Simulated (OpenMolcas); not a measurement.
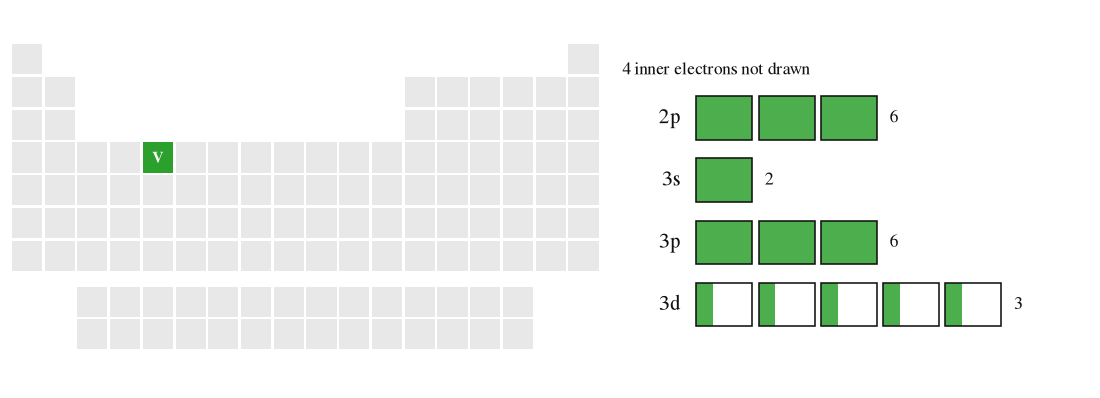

Left, the place of vanadium in the periodic table; right, the outer shells of the leading configuration of the lowest level: a box for each of the 2l + 1 orbitals, shaded by the share of the shell that is filled, with the electron count at the right.

Multiconfigurational calculation: V²⁺ (part 1 of 2)

- system: V²⁺, among 4 point charges of −1 e at 2.05 Å, square (D4h), whose field is part of the energies.
- method: state-averaged CASSCF, active space 3 electrons in the shell 3d, basis ANO-RCC-VTZP, DKH2 scalar Hamiltonian, spin-orbit coupling by RASSI with atomic mean-field integrals (OpenMolcas)

### The input
```
&GATEWAY
Coord
1

V 0.0 0.0 0.0
Basis=ANO-RCC-VTZP
Group=XYZ
NoMove
AngMom=0.0 0.0 0.0
AMFI
XField
2 Angstrom 0
2.050000 0.000000 0.000000 -1.000000
0.000000 2.050000 0.000000 -1.000000
&SEWARD
&RASSCF
FileOrb=start.orb
Symmetry=1
Spin=4
nActEl=3 0 0
Inactive=3 6
Ras2=5 0
CIRoot=10 10 1
SDav=10
CIMx=300
Iter=120 100
PrWF=0.3
OrbListing=Nothing
MaxOrb=0
>>> COPY $Project.JobIph JOB001
&RASSCF
FileOrb=start.orb
Symmetry=1
Spin=2
nActEl=3 0 0
Inactive=3 6
Ras2=5 0
CIRoot=40 40 1
SDav=40
CIMx=300
Iter=120 100
PrWF=0.3
OrbListing=Nothing
MaxOrb=0
>>> COPY $Project.JobIph JOB002
&RASSI
NrOfJobIphs=2 10 40
1 2 3 4 5 6 7 8 9 10
1 2 3 4 5 6 7 8 9 10 11 12 13 14 15 16 17 18 19 20 21 22 23 24 25 26 27
28 29 30 31 32 33 34 35 36 37 38 39 40
IphNames
JOB001
JOB002
EJob
SpinOrbit
DIPRint=1.0
SOCoupling=1000.0
Subsets=2
Property=9
'ANGMOM' 1 'ANGMOM' 2 'ANGMOM' 3 'MLTPL  1' 1 'MLTPL  1' 2 'MLTPL  1' 3
'AMFI' 1 'AMFI' 2 'AMFI' 3
SOProperty=3
'ANGMOM' 1 'ANGMOM' 2 'ANGMOM' 3
```

The file start.orb holds starting orbitals from an earlier step. A driver script formed the levels outside the program, from RASSI's spin-orbit matrix and the active-space energies, averaged over the components of each term or state.

Hardware: 1 CPU thread, shared host.

Run as:
```bash
OMP_NUM_THREADS=1 MOLCAS_MEM=1689 MOLCAS_PROJECT=a pymolcas a.inp > a.log  # once for each step of the input, in one work folder
```

### Output (extracts)
```
--- SEWARD ---
Basis set label: V.ANO-RCC...6S5P3D2F1G.

      Electronic valence basis set:
      ------------------
      Associated Effective Charge  23.000000 au
      Associated Actual Charge     23.000000 au
      Nuclear Model: Point charge

      Shell  nPrim  nBasis  Cartesian Spherical Contaminant
         s      21       6        X
         p      15       5        X
         d      10       3                 X
         f       6       2                 X
         g       4       1                 X
                  Relativistic Douglas-Kroll-Hess integrals:
                    - DKH order of Hamiltonian: 2
                    - DKH order of Properties : 0
                  Atomic mean-field integrals
--- RASSCF ---
Wave function specifications:
      -----------------------------

      Number of closed shell electrons          18
      Number of electrons in active shells       3
      Max number of holes in RAS1 space          0
      Max nr of electrons in RAS3 space          0
      Number of inactive orbitals                9
      Number of active orbitals                  5
      Number of secondary orbitals              45
      Spin quantum number                      1.5
      State symmetry                             1
Orbital specifications:
      -----------------------

      Symmetry species                           1   2
                                                ag  au
      Frozen orbitals                            0   0
      Inactive orbitals                          3   6
      Active orbitals                            5   0
      RAS1 orbitals                              0   0
      RAS2 orbitals                              5   0
      RAS3 orbitals                              0   0
      Secondary orbitals                        22  23
      Deleted orbitals                           0   0
      Number of basis functions                 30  29
      Number of CSFs                            10
      Number of root(s) required                10
      Iter CI   SX   CI       RASSCF       Energy    max ROT     max BLB   max BLB  Level Ln srch  Step   QN
          iter iter root      energy       change     param      element    value   shift minimum  type update
 Nr of preliminary CI iterations:   1
        1   1   11    0  -949.41915424    0.00E+00   1.44E-01*   5  11 2 -1.33E-01*  0.42   0.00    SX    NO
        2   1   10    0  -949.46918089   -5.00E-02* -4.71E-02    6  12 2  8.41E-02*  0.54   0.00    SX    NO
        3   1   10    0  -949.47456451   -5.38E-03*  2.59E-02    8  16 1  1.06E-02*  0.51   0.00    SX    NO
        4   1    9    0  -949.47547205   -9.08E-04* -1.78E-02    6  12 2  7.44E-03*  0.52   0.00    SX    NO
        5   1    9    0  -949.47573924   -2.67E-04* -1.97E-02    6   9 1 -3.82E-03*  0.52   2.15    LS   YES
        6   1    9    0  -949.47584719   -1.08E-04*  1.13E-02    6  12 2 -8.79E-03*  0.51   1.05    QN   YES
        7   1    8    0  -949.47592160   -7.44E-05* -2.85E-03    6  12 2 -1.94E-03*  0.52   1.14    QN   YES
        8   1    7    0  -949.47592812   -6.52E-06* -1.15E-03    6  12 2 -4.15E-04*  0.52   1.40    LS   YES
        9   1    7    0  -949.47592871   -5.90E-07* -3.39E-04    6  15 2 -3.02E-04*  0.52   1.00    QN   YES
       10   1    6    0  -949.47592898   -2.74E-07*  7.41E-05    6  15 2 -5.08E-05   0.52   1.18    QN   YES
       11   1    5    0  -949.47592899   -9.08E-09   1.16E-05    6   9 2  7.96E-06   0.52   1.07    QN   YES
      Convergence after 11 iterations
       12   1    5    0  -949.47592899   -2.42E-10   1.16E-05    8  16 1  2.23E-06   0.52   1.07    QN   YES
      Natural orbitals and occupation numbers for root  1
      sym 1:   0.841508   0.158492   1.000000   0.841508   0.158492
      Natural orbitals and occupation numbers for root  2
      sym 1:   0.841508   0.841508   1.000000   0.158492   0.158492
      Natural orbitals and occupation numbers for root  3
      sym 1:   1.000000   1.000000  -0.000000   1.000000   0.000000
::    RASSCF root number  1 Total energy:   -949.51016690
::    RASSCF root number  2 Total energy:   -949.51016690
::    RASSCF root number  3 Total energy:   -949.50375875
::    RASSCF root number  4 Total energy:   -949.50305833
::    RASSCF root number  5 Total energy:   -949.49134071
::    RASSCF root number  6 Total energy:   -949.49134071
::    RASSCF root number  7 Total energy:   -949.48826199
::    RASSCF root number  8 Total energy:   -949.44258136
::    RASSCF root number  9 Total energy:   -949.40930714
::    RASSCF root number 10 Total energy:   -949.40930714
--- RASSCF ---
Wave function specifications:
      -----------------------------

      Number of closed shell electrons          18
      Number of electrons in active shells       3
      Max number of holes in RAS1 space          0
      Max nr of electrons in RAS3 space          0
      Number of inactive orbitals                9
      Number of active orbitals                  5
      Number of secondary orbitals              45
      Spin quantum number                      0.5
      State symmetry                             1
Orbital specifications:
      -----------------------

      Symmetry species                           1   2
                                                ag  au
      Frozen orbitals                            0   0
      Inactive orbitals                          3   6
      Active orbitals                            5   0
      RAS1 orbitals                              0   0
      RAS2 orbitals                              5   0
      RAS3 orbitals                              0   0
      Secondary orbitals                        22  23
      Deleted orbitals                           0   0
      Number of basis functions                 30  29
      Number of CSFs                            40
      Number of root(s) required                40
      Iter CI   SX   CI       RASSCF       Energy    max ROT     max BLB   max BLB  Level Ln srch  Step   QN
          iter iter root      energy       change     param      element    value   shift minimum  type update
 Nr of preliminary CI iterations:   1
        1   1   10    0  -949.38089041    0.00E+00   1.58E-02    4  12 1 -9.59E-03*  0.50   0.00    SX    NO
        2   1   10    0  -949.38192402   -1.03E-03* -5.72E-03    4  12 2 -1.17E-02*  0.48   0.00    SX    NO
        3   1    9    0  -949.38206408   -1.40E-04* -4.29E-03    6   9 1 -1.26E-03*  0.48   0.00    SX    NO
        4   1    8    0  -949.38208974   -2.57E-05* -2.52E-03    4  12 2 -1.55E-03*  0.48   0.00    SX    NO
        5   1    7    0  -949.38209645   -6.71E-06* -2.78E-03    6   9 1 -5.28E-04*  0.48   2.11    LS   YES
        6   1    8    0  -949.38209902   -2.57E-06* -1.39E-03    4  12 2  1.04E-03*  0.48   1.01    QN   YES
        7   1    7    0  -949.38210016   -1.14E-06* -5.32E-04    7  15 1  1.19E-04*  0.48   1.13    QN   YES
        8   1    7    0  -949.38210039   -2.30E-07* -2.46E-04    7  15 1  4.91E-05   0.48   1.46    LS   YES
        9   1    6    0  -949.38210042   -2.55E-08*  5.99E-05    3  11 1  5.83E-05   0.48   1.00    QN   YES
       10   1    5    0  -949.38210042   -3.97E-09   4.56E-06    4  15 2  5.38E-06   0.48   1.08    QN   YES
      Convergence after 10 iterations
       11   1    5    0  -949.38210042   -6.28E-11   4.56E-06    4   9 2 -1.10E-06   0.48   1.08    QN   YES
      Natural orbitals and occupation numbers for root  1
      sym 1:   0.087649   0.139462   1.705506   0.139462   0.927922
      Natural orbitals and occupation numbers for root  2
      sym 1:   0.083297   1.238020   0.170099   0.896016   0.612569
      Natural orbitals and occupation numbers for root  3
      sym 1:   0.083297   0.170099   1.238020   0.896016   0.612569
::    RASSCF root number  1 Total energy:   -949.44519084
::    RASSCF root number  2 Total energy:   -949.44407647
::    RASSCF root number  3 Total energy:   -949.44407647
::    RASSCF root number  4 Total energy:   -949.44038899
::    RASSCF root number  5 Total energy:   -949.44028128
::    RASSCF root number  6 Total energy:   -949.43821372
::    RASSCF root number  7 Total energy:   -949.43735533
::    RASSCF root number  8 Total energy:   -949.43735533
::    RASSCF root number  9 Total energy:   -949.43372624
::    RASSCF root number 10 Total energy:   -949.43372624
::    RASSCF root number 11 Total energy:   -949.43051955
::    RASSCF root number 12 Total energy:   -949.42747027
::    RASSCF root number 13 Total energy:   -949.42726785
::    RASSCF root number 14 Total energy:   -949.42695724
::    RASSCF root number 15 Total energy:   -949.42670407
::    RASSCF root number 16 Total energy:   -949.42670407
::    RASSCF root number 17 Total energy:   -949.41559077
::    RASSCF root number 18 Total energy:   -949.40697710
::    RASSCF root number 19 Total energy:   -949.40697710
::    RASSCF root number 20 Total energy:   -949.40597925
::    RASSCF root number 21 Total energy:   -949.40280564
::    RASSCF root number 22 Total energy:   -949.39767499
::    RASSCF root number 23 Total energy:   -949.39305662
::    RASSCF root number 24 Total energy:   -949.39305662
::    RASSCF root number 25 Total energy:   -949.38928427
::    RASSCF root number 26 Total energy:   -949.37916517
::    RASSCF root number 27 Total energy:   -949.37218128
::    RASSCF root number 28 Total energy:   -949.37218128
::    RASSCF root number 29 Total energy:   -949.34617971
::    RASSCF root number 30 Total energy:   -949.34392915
```

(Continued in part 2.) Outcome of the run: converged.

The OpenMolcas run behind this took 10 s of wall time on one thread (processor not recorded).
